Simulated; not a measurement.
# ZnSe: single-point calculation

ZnSe (F-43m, 4 atoms in the cell), computed with DFT, PBE, plane waves, PAW, no spin polarisation.

The structure derives from a Materials Project entry.

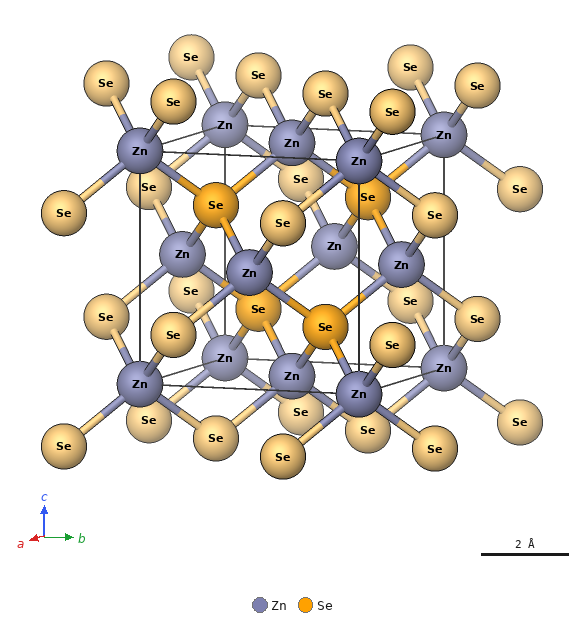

Fig. 1: The structure (ball-and-stick view of the cell 2 times as large as that of the calculation, set on its symmetry axes, seen slightly off an axis; neighbours outside the cell are drawn fainter). Near neighbours in the crystal (not all of them lie inside the picture): Zn has 4 Se at 2.34 Å; Se has 4 Zn at 2.34 Å.

The input:
```yaml
crystal:
  lattice:
    - [2.7039587305, 2.7039587305, 0.0]
    - [-2.7039587305, 2.7039587305, 0.0]
    - [0.0, 0.0, 5.407917461]
  atoms:
    - { symbol: Zn, position: [0.0, 0.0, 0.0] }
    - { symbol: Zn, position: [0.5, 0.5, 0.5] }
    - { symbol: Se, position: [0.5, 0.0, 0.25] }
    - { symbol: Se, position: [0.0, 0.5, 0.75] }
kpoints:
  mp_grid: { grid: [8, 8, 6] }
hamiltonian:
  xc: pbe
scf:
  occupations: { method: gaussian, width: 0.02 }
  eigensolver: { kind: davidson }
output:
  forces: true
  eigenvalues: true
  stress: true
```

Machine: 1 thread of Arm Neoverse V1, 24 GiB of memory available, shared host.

Run as:
```bash
dft run input.yaml --threads 1 --pin off --max-ram 2560MiB --backend cpu --events-out ev --progress --plain --runs-dir out
```

Log:
```
Engine: dft, aarch64-unknown-linux-gnu
Pseudopotentials: kind: paw
Pseudopotential: Zn, paw, valence charge 12, recommended cutoff 420 eV (normal), Zn.paw
Pseudopotential: Se, paw, valence charge 16, recommended cutoff 420 eV (normal), Se.paw
Functional definition: PBE
  parameter kappa = 0.804
  parameter beta = 0.06672455060314922
  exchange = pbe_x(kappa = kappa, mu = beta*pi^2/3)
  correlation = pbe_c(beta = beta)
Crystal: 4 atoms, lattice volume = 79.079 Å³
Basis set: ecut = 420 eV, 1523 PW (Γ), exchange–correlation on 54×54×80 points (8 copies of the dense FFT grid, shifted against one another)
Bands: 34, of which v1, the nominal top of the filled ones, is band 28 counted from 1 (27 counted from 0)
Symmetry: 16 space group operations
Space group: F-43m (ITA 216), of the structure as read, at distance tolerance 4.3e-5 Å
k-points: 60 of 384 (time reversal used)
Non-local potential: Zn, projectors of the file, l = 0: 2, l = 1: 2, l = 2: 3, l = 3: 1
Non-local potential: Se, projectors of the file, l = 0: 2, l = 1: 2, l = 2: 3, l = 3: 1
PAW form: soft (Blöchl's): semilocal exchange-correlation on the pseudo side does not see the compensation charge
PAW one-centre angular grid: Zn, 590 points (default); XC on 64 Gauss nodes
PAW one-centre angular grid: Se, 590 points (default); XC on 64 Gauss nodes
Initial density: superposition of atomic densities (neutral atoms: chi_scale 0, normalization atom), corrected by the library's trained network
Initial wavefunctions: pseudopotential atomic-orbital guess
Functional: x = pbe(κ = 0.804, μ = 0.2195149727645171), c = pbe(β = 0.06672455060314922)
SCF iter   1: F=—  HF=-17578.480624 eV  |F-HF|=—  |Δ(HF+E_count)|=         —  Δρ=7.50e-4  dr2=5.03e-4  ethr=1.77e-3  ⟨swp⟩=10.0  Hψ=9081  notcnv=0
preconditioner: auto → Resta (q_TF=auto, 2.576 Å⁻¹)  ε∞=5.5  [insulator: Δε(μ)=1.875 eV  Ē_g=11.843 eV  σ=0.020 eV  W_gap=1.00  n_scr=20 (ndim 8)  ℏωp=25.1 eV  f_vac=0.076  D(μ)=0.00/eV (n_scr^D=0)  ε∞_Penn≈5.5]
SCF iter   2: F=—  HF=-17578.480877 eV  |F-HF|=—  |Δ(HF+E_count)|=   2.52e-4  Δρ=3.97e-4  dr2=1.26e-4  ethr=8.99e-7  ⟨swp⟩=5.5  Hψ=7123  notcnv=0  defer=44
SCF iter   3: F=—  HF=-17578.480888 eV  |F-HF|=—  |Δ(HF+E_count)|=   1.15e-5  Δρ=1.15e-4  dr2=1.36e-5  ethr=2.25e-7  ⟨swp⟩=3.0  Hψ=3991  notcnv=0
automatic band count: iteration 3 solves 32 bands in place of 34: the levels show a gap, and the empty bands left out lie too high to hold charge; the band table lists the bands solved (type scf.n_extra_bands for more)
SCF iter   4: F=—  HF=-17578.480894 eV  |F-HF|=—  |Δ(HF+E_count)|=   6.03e-6  Δρ=4.89e-5  dr2=1.55e-6  ethr=2.42e-8  ⟨swp⟩=4.0  Hψ=4967  notcnv=0
SCF iter   5: F=—  HF=-17578.480895 eV  |F-HF|=—  |Δ(HF+E_count)|=   9.82e-7  Δρ=3.86e-5  dr2=8.22e-7  ethr=2.77e-9  ⟨swp⟩=4.0  Hψ=5108  notcnv=0
SCF iter   6: F=-17578.480896 eV  HF=-17578.480896 eV  |F-HF|=8.67e-8  |Δ(HF+E_count)|=   4.73e-7  Δρ=1.00e-5  dr2=8.25e-8  ethr=1.47e-9  ⟨swp⟩=3.3  Hψ=4568  notcnv=0
SCF 1 converged in 6 iterations: F = -17578.480896 eV  dr2 = 8.25e-8
  Residual-converged pass: ⟨swp⟩=4.1  Hψ=5729  notcnv=0  max |occ|·‖R‖ = 6.5e-6 eV (tolerance 6.7e-6 eV)  dr2=8.44e-8  dr2_onsite=2.36e-8  max |Δocc| = 0.0e0
  greatest PAW one-centre occupation: 1.000 electrons in one spin orbital (limit 2), on the Se atom at site 3 (counted from 0), in its partial waves of l = 2
```

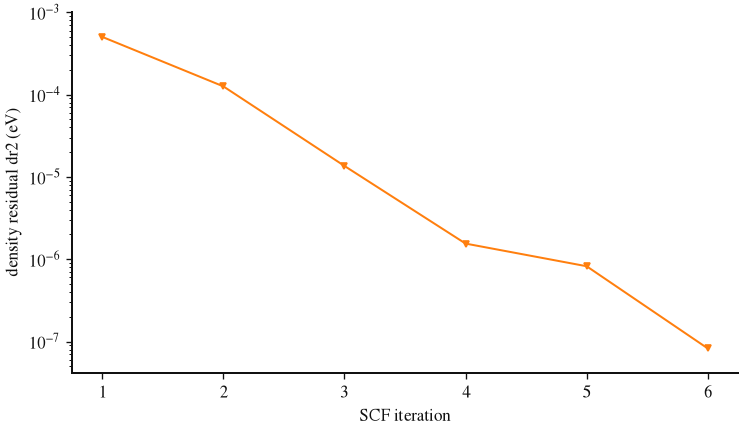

Fig. 2: Convergence of the self-consistent field: density residual dr2 against the SCF iteration. The residual falls at every step.

```
SCF converged after 6 iterations
Free energy (F): -17578.480896 eV
Harris-Foulkes:  -17578.480896 eV  (|F-HF|=8.67e-8)
Internal energy: -17578.480896 eV  (E = F + TS)
E sigma→0 (E₀):  -17578.480896 eV
Fermi energy:    9.812092 eV
--- Per-component energies (eV) ---
  E_band       = -671.884965
  E_kinetic    = 507.927422
  E_local      = -8351.347063  (includes V_loc(G=0)·N_el)
  E_nonlocal   = 33.674864
  E_hartree    = 3896.458791
  E_xc         = -487.509246
  E_vxc        = -306.594515  (∫ρ·V_xc dr)
  E_paw        = -7474.484308  (= ΣΔE_a)
  E_vpaw       = -348.467586  (= ΣTr[D̂ρ^β])
  E_aug_tail   = -0.002007  (compensation charges beyond the density's cutoff)
  E_ewald      = -5703.199349
  E_smearing   = -0.000000  (= −TS)
  E_closure    = -0.000000  (closes the sum)
  Σ components = -17578.480896   (vs F -17578.480896, Δ=0.00e0)
--- Forces (eV/Å), atoms counted from 1 ---
  atom   1  Zn     0.00000000    -0.00000000    -0.00000000
  atom   2  Zn     0.00000000    -0.00000000     0.00000000
  atom   3  Se    -0.00000000    -0.00000000    -0.00000000
  atom   4  Se    -0.00000000    -0.00000000    -0.00000000
  max |Σ_I F_I| component: 1.73e-17 eV/Å
--- Stress (GPa, compression-positive) ---
       14.758967       0.000000      -0.000000
       -0.000000      14.758967       0.000000
        0.000000       0.000000      14.748829
  P = ⅓ Tr σ = 14.7556 GPa (147.556 kbar)
--- Band table (eV; the first three rows and the last of 60) ---
  k-point 0: bands = ["-38.3233", "-38.3230", "-38.3230", "-38.3229", "-38.3223", "-38.3223", "-38.3158", "-38.3156", "-38.3155", "-38.3151", "-5.4073", "-3.9893", "1.6365", "1.7193", "1.7193", "1.7193", "2.0718", "2.0718", "2.2335", "2.2336", "2.3024", "2.4646", "3.4875", "6.1301", "6.1301", "8.8717", "8.8718", "8.8718", "10.7522", "11.4997", "12.2609", "14.6018"]
  k-point 1: bands = ["-38.3233", "-38.3230", "-38.3230", "-38.3230", "-38.3224", "-38.3224", "-38.3158", "-38.3156", "-38.3154", "-38.3151", "-5.3290", "-4.1069", "1.6327", "1.7071", "1.7370", "1.7370", "2.0401", "2.0401", "2.2253", "2.2382", "2.2978", "2.3409", "3.8804", "6.2745", "6.2745", "8.1151", "8.6044", "8.6044", "11.5718", "11.6271", "12.4284", "14.1932"]
  k-point 2: bands = ["-38.3232", "-38.3230", "-38.3229", "-38.3229", "-38.3225", "-38.3225", "-38.3157", "-38.3156", "-38.3154", "-38.3152", "-5.1057", "-4.4067", "1.6300", "1.6767", "1.7888", "1.7888", "1.9614", "1.9614", "2.2055", "2.2209", "2.2507", "2.2852", "4.7288", "6.6818", "6.6818", "6.9303", "7.9836", "7.9836", "12.0017", "12.7782", "12.8802", "13.3856"]
  k-point 59: bands = ["-38.3229", "-38.3229", "-38.3228", "-38.3228", "-38.3222", "-38.3222", "-38.3155", "-38.3155", "-38.3154", "-38.3154", "-3.9820", "-3.9820", "1.8336", "1.8336", "2.0112", "2.0112", "2.1539", "2.1539", "2.1933", "2.1933", "2.6618", "2.6618", "3.4563", "3.4563", "5.4775", "5.4775", "5.4915", "5.4915", "14.3246", "14.3246", "15.0621", "15.0621"]
```

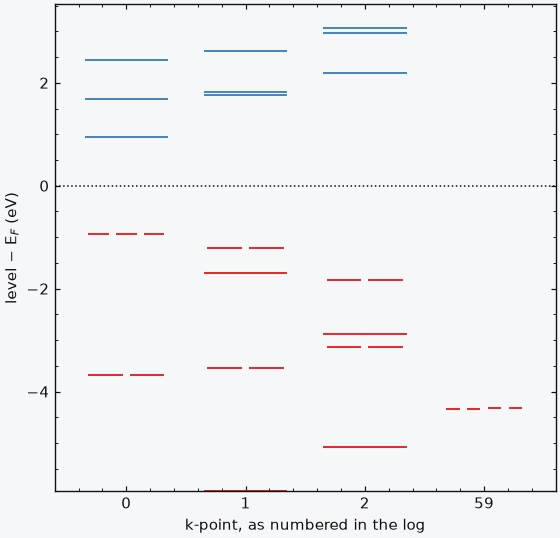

Fig. 3: Kohn–Sham levels near the Fermi level (dotted) at the few k-points that the log prints; levels within 0.02 eV of each other stand side by side. Among these points the highest filled and lowest empty levels are 1.88 eV apart, which is the gap on the mesh.

Results in brief:

```csv
quantity,value
outcome,converged
space group (tolerance 0.01 Å),F-43m (216)
electrons treated,56
free energy,−17578.4809 eV
Fermi energy,9.812 eV
gap on the k-point mesh,1.88 eV
pressure,14.76 GPa
largest force (length of the vector),under 0.001 eV/Å
wall time,25 s
peak memory,0.35 GiB
```

Remarks:

Settings chosen away from the usual ones: scf.eigensolver.kind set to davidson; hamiltonian.xc set to pbe (from pbesol); basis.ecutwfc removed. The cell is under a pressure of 14.8 GPa at this level, so it is not at its equilibrium volume.
